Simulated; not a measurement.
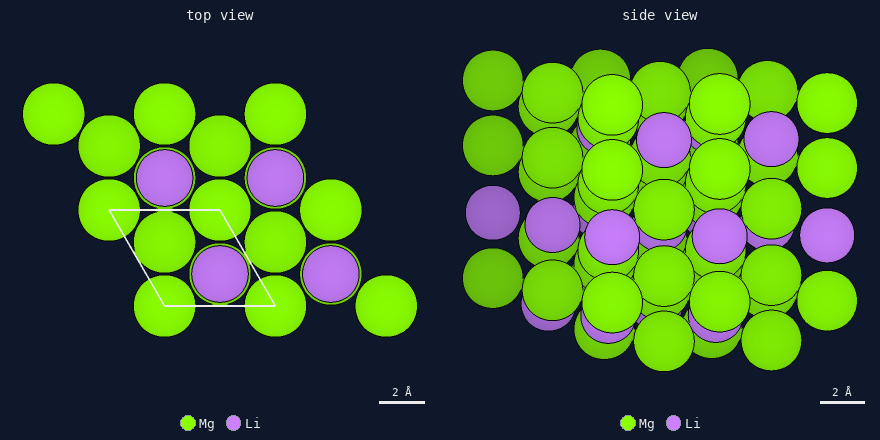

LiMg3(111) (Fm-3m bulk, the cell from a database of computed structures, not from a measurement, 12 atomic planes (those closer than 0.6 Å count as one), 11 Å, Mg-terminated), seen from above and from the side.

Computed with DFT PBE, scalar-relativistic, plane waves, PAW. Cutoff 420 eV, 15 × 15 k-points, Gaussian smearing 0.1 eV, dipole correction. The slab is a cut without reconstruction beyond its cell, at the source's lattice constants, with its lower half held fixed and the rest relaxed. No spin polarisation. The run couldn't confirm all of its levels under its output density. The run warns that the functional's potential is rough in the thin density of the vacuum, where the tip is; weak contrasts and barriers may feel it.

The STM signal is simulated in the Tersoff–Hamann approximation. Bias windows are sharp sums over the levels of the k mesh.

Input

```yaml
crystal:
  lattice:
    - [4.92667505, 0.0, 0.0]
    - [-2.46333752, 4.26662575, 0.0]
    - [0.0, 0.0, 28.0621865557]
  atoms:
    - { symbol: Mg, position: [0.6666666663, 0.333333333, 0.3028987062] }
    - { symbol: Li, position: [0.333333333, 0.6666666666, 0.3387353069] }
    - { symbol: Mg, position: [0.0, 0.0, 0.3745719077] }
    - { symbol: Mg, position: [0.6666666663, 0.333333333, 0.4104084981] }
    - { symbol: Mg, position: [0.333333333, 0.6666666666, 0.4462450989] }
    - { symbol: Li, position: [0.0, 0.0, 0.4820816996] }
    - { symbol: Mg, position: [0.6666666663, 0.333333333, 0.5197740325] }
    - { symbol: Mg, position: [0.333333333, 0.6666666666, 0.5556689464] }
    - { symbol: Mg, position: [0.0, 0.0, 0.5928489519] }
    - { symbol: Li, position: [0.6666666663, 0.333333333, 0.6341263175] }
    - { symbol: Mg, position: [0.333333333, 0.6666666666, 0.6632995918] }
    - { symbol: Mg, position: [0.0, 0.0, 0.6997472573] }
basis:
  ecutwfc: 420.0
  fft_grid_basis: typed
kpoints:
  mp_grid: { grid: [15, 15, 1] }
hamiltonian:
  xc: pbe
  pseudopotentials: { kind: paw }
scf:
  occupations: { method: gaussian, width: 0.1 }
output:
  forces: true
  eigenvalues: true
  band_densities:
    - { e_range: [-2.0, -1.0] }
    - { e_range: [-1.0, -0.5] }
    - { e_range: [-0.5, -0.25] }
    - { e_range: [-0.25, 0.0] }
    - { e_range: [0.0, 0.25] }
    - { e_range: [0.25, 0.5] }
    - { e_range: [0.5, 1.0] }
    - { e_range: [1.0, 1.5] }
  band_residual_tolerance: 1.0e-05
  write_potential: true
  elf: true
  write_density: true
  volumetric_format: npy
efield:
  axis: 3
  dipole_correction: true
  ramp_width: 0.04
checkpoint:
  read: start.run
  write: ck
  compress: false
  write_wavefunctions: false
  write_every: 100000
```

Command:

```sh
dft run input.yaml --threads 1 --pin off --max-ram 2211MiB --backend cpu --events-out ev --progress --plain --runs-dir out
```

This last single point, started from the relaxation's saved density, took 3.9 min on 1 thread of Arm Neoverse N1, with other jobs on the host, peak memory 1 GiB.

### Predict the constant-current image at a set point of 7.0 × 10⁻⁵ e/Å³ at −2.00 V.

The brightest spots lie over the top Mg atoms; the darkest points are over the sites above the Li atoms 1.8 Å below the top plane. The corrugation is 24 pm at a mean tip height of 4.0 Å.

### What does a constant-current image at a set point of 7.2 × 10⁻⁶ e/Å³ show at +0.50 V?

The brightest spots lie over the top Mg atoms; the darkest points are over the sites above the Li atoms 1.8 Å below the top plane. The corrugation is 44 pm at a mean tip height of 5.0 Å.

The computed images, with the atoms seen from above drawn over one corner (deeper ones smaller):

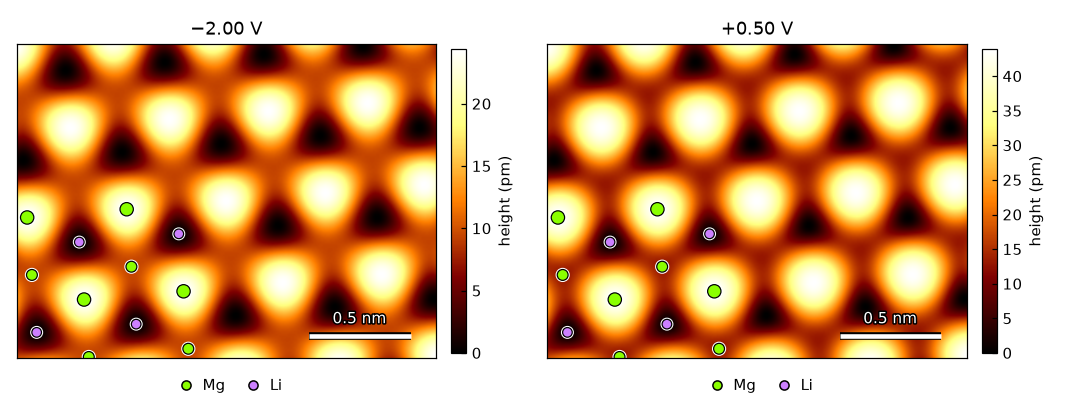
